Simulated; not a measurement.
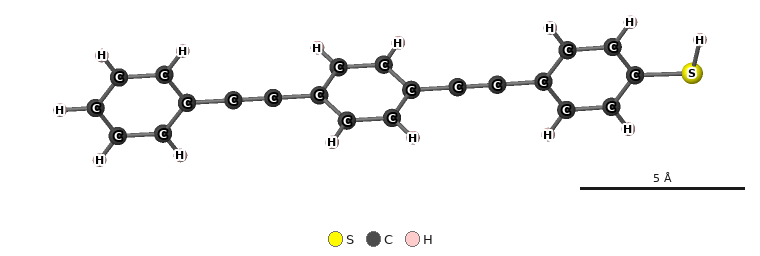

**Figure 1.** The structure as given in the input (ball-and-stick view, seen at a tilt). Bond lengths as drawn: C–C 1.22 to 1.43 Å, C–H 1.09 Å, C–S 1.77 Å and H–S 1.35 Å.

# Run report: C$_{22}$H$_{14}$S (charge +1), geometry relaxation (part 1 of 4)

The run: geometry relaxation of C$_{22}$H$_{14}$S, charge +1, multiplicity 2. Method and program: UKS r2SCAN-D4/def2-SVP.

The geometry: r2SCAN-D4/def2-SVP start.

### The input
```yaml
crystal:
  periodic: [false, false, false]
  atoms:
    - {symbol: S, position_ang: [9.777074, 0.377489, 0.100288]}
    - {symbol: C, position_ang: [8.011359, 0.375556, 0.094061]}
    - {symbol: C, position_ang: [7.240137, 1.545473, -0.015497]}
    - {symbol: C, position_ang: [5.850346, 1.475615, -0.015587]}
    - {symbol: C, position_ang: [5.184126, 0.236043, 0.093458]}
    - {symbol: C, position_ang: [3.762647, 0.165875, 0.087557]}
    - {symbol: C, position_ang: [2.539506, 0.103684, 0.070365]}
    - {symbol: C, position_ang: [1.118343, 0.030594, 0.047674]}
    - {symbol: C, position_ang: [0.370532, 0.069991, 1.245908]}
    - {symbol: C, position_ang: [-1.016698, -0.001860, 1.220770]}
    - {symbol: C, position_ang: [-1.712334, -0.116360, -0.003751]}
    - {symbol: C, position_ang: [-3.133329, -0.190397, -0.030602]}
    - {symbol: C, position_ang: [-4.355880, -0.253355, -0.054864]}
    - {symbol: C, position_ang: [-5.779054, -0.327745, -0.084117]}
    - {symbol: C, position_ang: [-6.557738, 0.846074, -0.183191]}
    - {symbol: C, position_ang: [-7.949351, 0.767434, -0.212394]}
    - {symbol: C, position_ang: [-8.589133, -0.474725, -0.143752]}
    - {symbol: C, position_ang: [-7.826736, -1.643544, -0.045461]}
    - {symbol: C, position_ang: [-6.434534, -1.576615, -0.015505]}
    - {symbol: C, position_ang: [-0.964824, -0.155841, -1.202188]}
    - {symbol: C, position_ang: [0.422178, -0.083664, -1.176792]}
    - {symbol: C, position_ang: [5.969149, -0.932912, 0.205155]}
    - {symbol: C, position_ang: [7.357745, -0.865324, 0.204783]}
    - {symbol: H, position_ang: [9.931685, 1.713066, -0.027779]}
    - {symbol: H, position_ang: [7.728859, 2.520381, -0.101978]}
    - {symbol: H, position_ang: [5.260844, 2.391927, -0.101895]}
    - {symbol: H, position_ang: [0.898494, 0.158586, 2.198695]}
    - {symbol: H, position_ang: [-1.585340, 0.029456, 2.153535]}
    - {symbol: H, position_ang: [-6.053891, 1.814481, -0.236713]}
    - {symbol: H, position_ang: [-8.540308, 1.684704, -0.289484]}
    - {symbol: H, position_ang: [-9.681064, -0.531989, -0.167145]}
    - {symbol: H, position_ang: [-8.321653, -2.617573, 0.008228]}
    - {symbol: H, position_ang: [-5.835152, -2.487331, 0.061124]}
    - {symbol: H, position_ang: [-1.492938, -0.244640, -2.154846]}
    - {symbol: H, position_ang: [0.990941, -0.115305, -2.109467]}
    - {symbol: H, position_ang: [5.471910, -1.902340, 0.290940]}
    - {symbol: H, position_ang: [7.944080, -1.784919, 0.290495]}
basis:
  gaussian: {orbitals: def2-SVP}
total_charge: 1
magnetization: {spin_polarized: true, initial_magnetization: 1}
hamiltonian: {xc: r2scan, dispersion: d4}
scf: {lower_state_search: "off"}
output: {orbitals: {seedname: orbitals}}
relax: {f_tol: 0.03, max_steps: 70}
```

Machine: 2 CPU threads and a GPU, shared host.

Run as:
```bash
dft run in.yaml --threads 2 --pin off --events-out ev --progress --plain --max-ram 32768MiB --backend cuda --devices 0, --max-vram 18GiB
```

### What the program printed
```
Functional definition: r2SCAN
  name "r2SCAN"
  cite "Furness, Kaplan, Ning, Perdew & Sun, J. Phys. Chem. Lett. 11, 8208 (2020) doi:10.1021/acs.jpclett.0c02405"
  cite "Furness, Kaplan, Ning, Perdew & Sun, J. Phys. Chem. Lett. 11, 9248 (2020) doi:10.1021/acs.jpclett.0c03077"
  parent r2scan
  parameter k0 = 0.174
  parameter k1 = 0.065
  parameter a1 = 4.9479
  exchange = r2scan_x(k0 = k0, k1 = k1, a1 = a1)
  correlation = r2scan_c
these checks for a lower state are left out or cut short: stability, starts, cluster_reference, orbital_swaps, neighbouring_geometries, increment
4493 factors; their error is unknown
mean field evaluation 1: about -33794.7341 eV, gradient 7.6e1 eV
mean field evaluation 2: about -33564.1073 eV, gradient 1.7e2 eV
mean field evaluation 4: about -33698.9563 eV, gradient 9.8e1 eV
mean field evaluation 8: about -33832.1902 eV, gradient 8.9e0 eV
mean field evaluation 16: about -33833.0718 eV, gradient 3.0e-3 eV
mean field -33833.07178302 eV, -1243.3424551462 hartree, gradient 1.8e-6 eV, S^2 0.756570; 0 other end points of the search recorded, 0 dependent functions left out
the calculation of the forces begins
reference -33833.07180746 eV, -1243.3424560444 hartree; 81, 80 occupied and 315, 316 virtual orbitals, 4493 factors
relax step   1: F+E_penalty+E_count = -33833.42478572 eV  Δ(F+E_penalty+E_count) = +0.000e0 eV  max|allowed force component| = 9.885e-1 eV/Å  Δτ_max = 0.0000 Å  (74 SCF iters, accepted)
these checks for a lower state are left out or cut short: stability, starts, cluster_reference, orbital_swaps, neighbouring_geometries, increment
4493 factors; their error is unknown
mean field evaluation 32: about -33833.1383 eV, gradient 2.1e-6 eV
mean field -33833.13829425 eV, -1243.3448993890 hartree, gradient 2.1e-6 eV, S^2 0.755759; 0 other end points of the search recorded, 0 dependent functions left out
[... from here on the field's lines of each further geometry are left out, up to the last ...]
relax step   2: F+E_penalty+E_count = -33833.49186461 eV  Δ(F+E_penalty+E_count) = -6.708e-2 eV  max|allowed force component| = 4.062e-1 eV/Å  Δτ_max = 0.0907 Å  (45 SCF iters, accepted)
relax step   3: F+E_penalty+E_count = -33833.52673256 eV  Δ(F+E_penalty+E_count) = -3.487e-2 eV  max|allowed force component| = 2.423e-1 eV/Å  Δτ_max = 0.1956 Å  (35 SCF iters, accepted)
relax step   4: F+E_penalty+E_count = -33833.56379659 eV  Δ(F+E_penalty+E_count) = -3.706e-2 eV  max|allowed force component| = 2.301e-1 eV/Å  Δτ_max = 0.1911 Å  (36 SCF iters, accepted)
relax step   5: F+E_penalty+E_count = -33833.61040233 eV  Δ(F+E_penalty+E_count) = -4.661e-2 eV  max|allowed force component| = 2.297e-1 eV/Å  Δτ_max = 0.1949 Å  (36 SCF iters, accepted)
relax step   6: F+E_penalty+E_count = -33833.65498079 eV  Δ(F+E_penalty+E_count) = -4.458e-2 eV  max|allowed force component| = 2.653e-1 eV/Å  Δτ_max = 0.1927 Å  (37 SCF iters, accepted)
relax step   7: F+E_penalty+E_count = -33833.69844352 eV  Δ(F+E_penalty+E_count) = -4.346e-2 eV  max|allowed force component| = 2.788e-1 eV/Å  Δτ_max = 0.1950 Å  (37 SCF iters, accepted)
relax step   8: F+E_penalty+E_count = -33833.73978904 eV  Δ(F+E_penalty+E_count) = -4.135e-2 eV  max|allowed force component| = 2.442e-1 eV/Å  Δτ_max = 0.1922 Å  (37 SCF iters, accepted)
relax step   9: F+E_penalty+E_count = -33833.78495639 eV  Δ(F+E_penalty+E_count) = -4.517e-2 eV  max|allowed force component| = 2.283e-1 eV/Å  Δτ_max = 0.1959 Å  (37 SCF iters, accepted)
relax step  10: F+E_penalty+E_count = -33833.82886047 eV  Δ(F+E_penalty+E_count) = -4.390e-2 eV  max|allowed force component| = 2.501e-1 eV/Å  Δτ_max = 0.1951 Å  (37 SCF iters, accepted)
relax step  11: F+E_penalty+E_count = -33833.84141120 eV  Δ(F+E_penalty+E_count) = -1.255e-2 eV  max|allowed force component| = 6.285e-1 eV/Å  Δτ_max = 0.1969 Å  (37 SCF iters, accepted)
relax step  12: F+E_penalty+E_count = -33833.89986070 eV  Δ(F+E_penalty+E_count) = -5.845e-2 eV  max|allowed force component| = 2.390e-1 eV/Å  Δτ_max = 0.1949 Å  (36 SCF iters, accepted)
relax step  13: F+E_penalty+E_count = -33833.93909698 eV  Δ(F+E_penalty+E_count) = -3.924e-2 eV  max|allowed force component| = 1.921e-1 eV/Å  Δτ_max = 0.1950 Å  (37 SCF iters, accepted)
relax step  14: F+E_penalty+E_count = -33833.97021585 eV  Δ(F+E_penalty+E_count) = -3.112e-2 eV  max|allowed force component| = 2.954e-1 eV/Å  Δτ_max = 0.1956 Å  (38 SCF iters, accepted)
relax step  15: F+E_penalty+E_count = -33833.99764152 eV  Δ(F+E_penalty+E_count) = -2.743e-2 eV  max|allowed force component| = 1.717e-1 eV/Å  Δτ_max = 0.1949 Å  (37 SCF iters, accepted)
relax step  16: F+E_penalty+E_count = -33834.02042585 eV  Δ(F+E_penalty+E_count) = -2.278e-2 eV  max|allowed force component| = 2.291e-1 eV/Å  Δτ_max = 0.1948 Å  (38 SCF iters, accepted)
relax step  17: F+E_penalty+E_count = -33834.03834443 eV  Δ(F+E_penalty+E_count) = -1.792e-2 eV  max|allowed force component| = 1.966e-1 eV/Å  Δτ_max = 0.1860 Å  (36 SCF iters, accepted)
relax step  18: F+E_penalty+E_count = -33834.05773829 eV  Δ(F+E_penalty+E_count) = -1.939e-2 eV  max|allowed force component| = 1.248e-1 eV/Å  Δτ_max = 0.1355 Å  (33 SCF iters, accepted)
relax step  19: F+E_penalty+E_count = -33834.07026114 eV  Δ(F+E_penalty+E_count) = -1.252e-2 eV  max|allowed force component| = 1.084e-1 eV/Å  Δτ_max = 0.1672 Å  (35 SCF iters, accepted)
relax step  20: F+E_penalty+E_count = -33834.07503626 eV  Δ(F+E_penalty+E_count) = -4.775e-3 eV  max|allowed force component| = 2.044e-1 eV/Å  Δτ_max = 0.1869 Å  (37 SCF iters, accepted)
relax step  21: F+E_penalty+E_count = -33834.08316898 eV  Δ(F+E_penalty+E_count) = -8.133e-3 eV  max|allowed force component| = 9.059e-2 eV/Å  Δτ_max = 0.0313 Å  (29 SCF iters, accepted)
relax step  22: F+E_penalty+E_count = -33834.08662753 eV  Δ(F+E_penalty+E_count) = -3.459e-3 eV  max|allowed force component| = 3.941e-2 eV/Å  Δτ_max = 0.0685 Å  (27 SCF iters, accepted)
relax step  23: F+E_penalty+E_count = -33834.08911837 eV  Δ(F+E_penalty+E_count) = -2.491e-3 eV  max|allowed force component| = 8.247e-2 eV/Å  Δτ_max = 0.1480 Å  (33 SCF iters, accepted)
relax step  24: F+E_penalty+E_count = -33834.09059827 eV  Δ(F+E_penalty+E_count) = -1.480e-3 eV  max|allowed force component| = 3.273e-2 eV/Å  Δτ_max = 0.0378 Å  (29 SCF iters, accepted)
the calculation of the forces begins
reference -33833.73557249 eV, -1243.3668489593 hartree; 81, 80 occupied and 315, 316 virtual orbitals, 4493 factors
relax step  25: F+E_penalty+E_count = -33834.09110839 eV  Δ(F+E_penalty+E_count) = -5.101e-4 eV  max|allowed force component| = 8.287e-3 eV/Å  Δτ_max = 0.0350 Å  (29 SCF iters, accepted)
these checks for a lower state are left out or cut short: stability, starts, cluster_reference, orbital_swaps, neighbouring_geometries, increment
4493 factors; their error is unknown
mean field -33833.73570120 eV, -1243.3668536894 hartree, gradient 5.7e-6 eV, S^2 0.758026; 0 other end points of the search recorded, 0 dependent functions left out
the calculation of the forces begins
reference -33833.73572498 eV, -1243.3668545632 hartree; 81, 80 occupied and 315, 316 virtual orbitals, 4493 factors
relax step  26: F+E_penalty+E_count = -33834.09125684 eV  Δ(F+E_penalty+E_count) = -1.485e-4 eV  max|allowed force component| = 6.362e-3 eV/Å  Δτ_max = 0.0375 Å  (27 SCF iters, accepted)
```

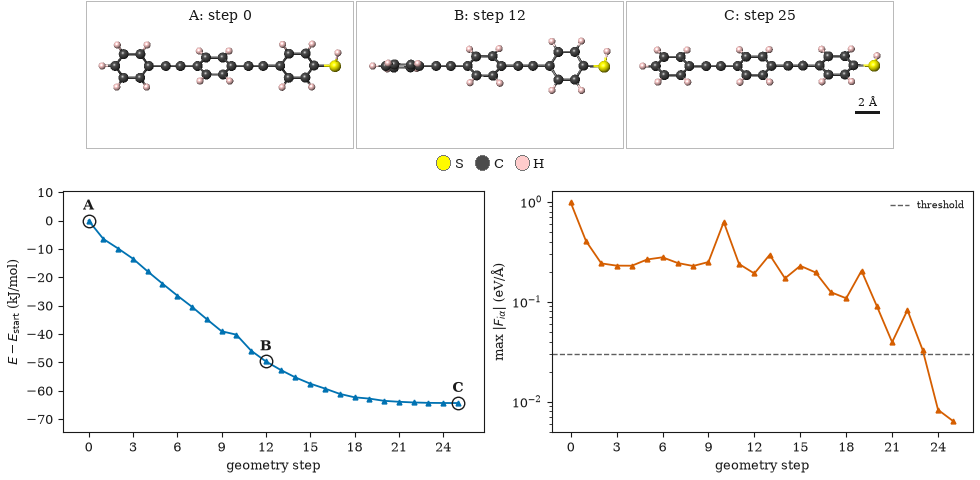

**Figure 2.** Frames of the relaxation (ball-and-stick view, seen at a tilt) above the curves, on which the letters mark them (the first geometry is step 0 here and step 1 in the log).

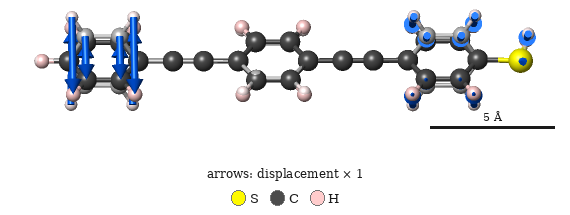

**Figure 3.** Start (faint) and end (solid) with the displacements as blue arrows, at true length (ball-and-stick view, seen at a tilt). The two geometries are laid on each other by the best rigid fit. The largest moves after the best rigid fit, 3.14 Å, are those of H29 and H30. By element the largest moves are H 3.14 Å, C 1.80 Å, S 0.36 Å. Among the contacts that change: S1–C2 1.766 → 1.739 Å, C11–C12 1.423 → 1.399 Å, C13–C14 1.425 → 1.406 Å, C10–C11 1.413 → 1.426 Å. Over 25 geometry steps the energy falls by 64.3 kJ/mol. Largest force component: 0.99 eV/Å at the start, 0.0064 eV/Å at the end. (Atoms are counted from 1 in the order of the input.)

```
Total energy: -33834.09128062 eV, -1243.3799209920 hartree
Atom 0 at     9.678681     0.626292     0.351521 Å, force     0.003570    -0.000844    -0.005818 eV/Å
Atom 1 at     7.949600     0.501328     0.213526 Å, force    -0.004554     0.003457     0.000592 eV/Å
Atom 2 at     7.275164     0.404736    -1.027710 Å, force     0.002522    -0.000732     0.000863 eV/Å
Atom 3 at     5.897374     0.309188    -1.062859 Å, force    -0.003333     0.000624     0.001097 eV/Å
Atom 4 at     5.138777     0.307104     0.141736 Å, force     0.001924    -0.003433    -0.000629 eV/Å
Atom 5 at     3.743227     0.212586     0.105159 Å, force     0.000305     0.001450    -0.000279 eV/Å
Atom 6 at     2.511387     0.131909     0.075915 Å, force    -0.000014     0.001187     0.000526 eV/Å
Atom 7 at     1.116310     0.044593     0.045527 Å, force     0.000008    -0.000266    -0.000160 eV/Å
Atom 8 at     0.365762     0.051678     1.257917 Å, force    -0.000048     0.000497     0.000017 eV/Å
Atom 9 at    -1.009809    -0.029935     1.228415 Å, force    -0.000061     0.001905    -0.000070 eV/Å
Atom 10 at    -1.702661    -0.122884    -0.014216 Å, force     0.000154    -0.006362     0.000097 eV/Å
Atom 11 at    -3.099538    -0.202606    -0.043445 Å, force     0.000430     0.001731     0.000428 eV/Å
Atom 12 at    -4.331018    -0.269930    -0.067778 Å, force    -0.001014     0.000104     0.000363 eV/Å
Atom 13 at    -5.734561    -0.344882    -0.094743 Å, force    -0.001595     0.001420    -0.000521 eV/Å
Atom 14 at    -6.475201    -0.321627     1.117520 Å, force     0.002682    -0.001512    -0.000307 eV/Å
Atom 15 at    -7.861549    -0.394561     1.082063 Å, force    -0.002419     0.003086    -0.002328 eV/Å
Atom 16 at    -8.530053    -0.491034    -0.147984 Å, force     0.001919    -0.000529    -0.000698 eV/Å
Atom 17 at    -7.808813    -0.515013    -1.351541 Å, force    -0.003133    -0.002630     0.002303 eV/Å
Atom 18 at    -6.422082    -0.442862    -1.334232 Å, force     0.002645    -0.000085     0.000785 eV/Å
Atom 19 at    -0.951666    -0.132884    -1.226115 Å, force    -0.000229     0.003331    -0.000184 eV/Å
Atom 20 at     0.423933    -0.050624    -1.197316 Å, force     0.000068    -0.000068    -0.000065 eV/Å
Atom 21 at     5.827094     0.404109     1.384501 Å, force    -0.002347     0.000471    -0.000653 eV/Å
Atom 22 at     7.203757     0.499375     1.419117 Å, force     0.003445    -0.001400    -0.001292 eV/Å
Atom 23 at     9.955034     0.592254    -0.972434 Å, force    -0.001310    -0.000258     0.006160 eV/Å
Atom 24 at     7.842075     0.405716    -1.962657 Å, force    -0.002111    -0.000985     0.004095 eV/Å
Atom 25 at     5.377604     0.234659    -2.020982 Å, force     0.001565     0.000753     0.003876 eV/Å
Atom 26 at     0.896061     0.123784     2.210188 Å, force     0.000079    -0.000706     0.000014 eV/Å
Atom 27 at    -1.585265    -0.023747     2.156825 Å, force    -0.000052     0.000532    -0.000050 eV/Å
Atom 28 at    -5.941468    -0.245833     2.067947 Å, force    -0.001625    -0.000635    -0.004581 eV/Å
Atom 29 at    -8.431955    -0.375938     2.014436 Å, force     0.002265    -0.001639    -0.004910 eV/Å
Atom 30 at    -9.621926    -0.547976    -0.168845 Å, force     0.000016    -0.000196     0.000049 eV/Å
Atom 31 at    -8.338407    -0.591023    -2.304835 Å, force     0.001982     0.001747     0.004630 eV/Å
Atom 32 at    -5.847623    -0.460383    -2.263556 Å, force    -0.002229     0.000118     0.004834 eV/Å
Atom 33 at    -1.482606    -0.205267    -2.177956 Å, force    -0.000068     0.000148     0.000085 eV/Å
Atom 34 at     0.998704    -0.056718    -2.126208 Å, force     0.000080    -0.000590     0.000114 eV/Å
Atom 35 at     5.253137     0.402583     2.314069 Å, force     0.002094     0.000880    -0.004084 eV/Å
Atom 36 at     7.722519     0.573822     2.379057 Å, force    -0.001613    -0.000572    -0.004299 eV/Å
Dipole moment:     0.351813     0.018906    -0.194302 e Å
Checks for a lower state left out: stability, starts, cluster_reference, orbital_swaps, neighbouring_geometries, increment
```

### Trajectory as extended XYZ (Å, eV, eV/Å), 22 of the 26 frames kept, from step=1 to step=26
```
37
Properties=species:S:1:pos:R:3:forces:R:3 step=1 energy=-33833.42479
S     9.7771    0.3775    0.1003   -0.6379  -0.0891  -0.0032
C     8.0114    0.3756    0.0941    0.6645   0.0212   0.0000
C     7.2401    1.5455   -0.0155   -0.4141   0.4425  -0.0282
C     5.8503    1.4756   -0.0156    0.3886   0.4513  -0.1673
C     5.1841    0.2360    0.0935   -0.5509  -0.0634   0.0088
C     3.7626    0.1659    0.0876    0.9843   0.0492  -0.0101
C     2.5395    0.1037    0.0704   -0.6981  -0.0340   0.0042
C     1.1183    0.0306    0.0477   -0.0640  -0.0032  -0.0074
C     0.3705    0.0700    1.2459    0.0748  -0.1318   0.1470
C    -1.0167   -0.0019    1.2208   -0.0413   0.1354   0.1093
C    -1.7123   -0.1164   -0.0038   -0.0081  -0.0015  -0.0030
C    -3.1333   -0.1904   -0.0306    0.7576   0.0419   0.0182
C    -4.3559   -0.2534   -0.0549   -0.9885  -0.0534  -0.0202
C    -5.7791   -0.3277   -0.0841    0.4702   0.0249   0.0085
C    -6.5577    0.8461   -0.1832   -0.2642   0.3724   0.0858
C    -7.9494    0.7674   -0.2124    0.2565   0.2766  -0.0301
C    -8.5891   -0.4747   -0.1438   -0.0754  -0.0047  -0.0027
C    -7.8267   -1.6435   -0.0455    0.2818  -0.2482   0.0422
C    -6.4345   -1.5766   -0.0155   -0.2201  -0.3972  -0.0956
C    -0.9648   -0.1558   -1.2022   -0.0236  -0.1408  -0.1095
C     0.4222   -0.0837   -1.1768    0.0668   0.1406  -0.1426
C     5.9691   -0.9329    0.2052    0.3866  -0.3868   0.1605
C     7.3577   -0.8653    0.2048   -0.3520  -0.4730   0.0316
H     9.9317    1.7131   -0.0278    0.0132   0.0731   0.0023
H     7.7289    2.5204   -0.1020   -0.0396   0.0013   0.0159
H     5.2608    2.3919   -0.1019    0.0335   0.0034  -0.0020
H     0.8985    0.1586    2.1987   -0.0400  -0.0162   0.0243
H    -1.5853    0.0295    2.1535    0.0372   0.0211   0.0175
H    -6.0539    1.8145   -0.2367   -0.0289   0.0047  -0.0013
H    -8.5403    1.6847   -0.2895    0.0225  -0.0171  -0.0121
H    -9.6811   -0.5320   -0.1671    0.0118   0.0012   0.0007
H    -8.3217   -2.6176    0.0082    0.0206   0.0191   0.0136
H    -5.8352   -2.4873    0.0611   -0.0283  -0.0077   0.0003
H    -1.4929   -0.2446   -2.1548    0.0389  -0.0162  -0.0164
H     0.9909   -0.1153   -2.1095   -0.0417   0.0110  -0.0271
H     5.4719   -1.9023    0.2909    0.0329   0.0004   0.0019
H     7.9441   -1.7849    0.2905   -0.0257  -0.0070  -0.0139
```

Run time: the r2SCAN-D4/def2-SVP relaxation behind this (37 atoms in its input) took 3.3 min of wall time on one NVIDIA H100 GPU, with 2 threads of AMD EPYC 7R13. The machine and GPU were shared, so the time is rough. The program was a development build.
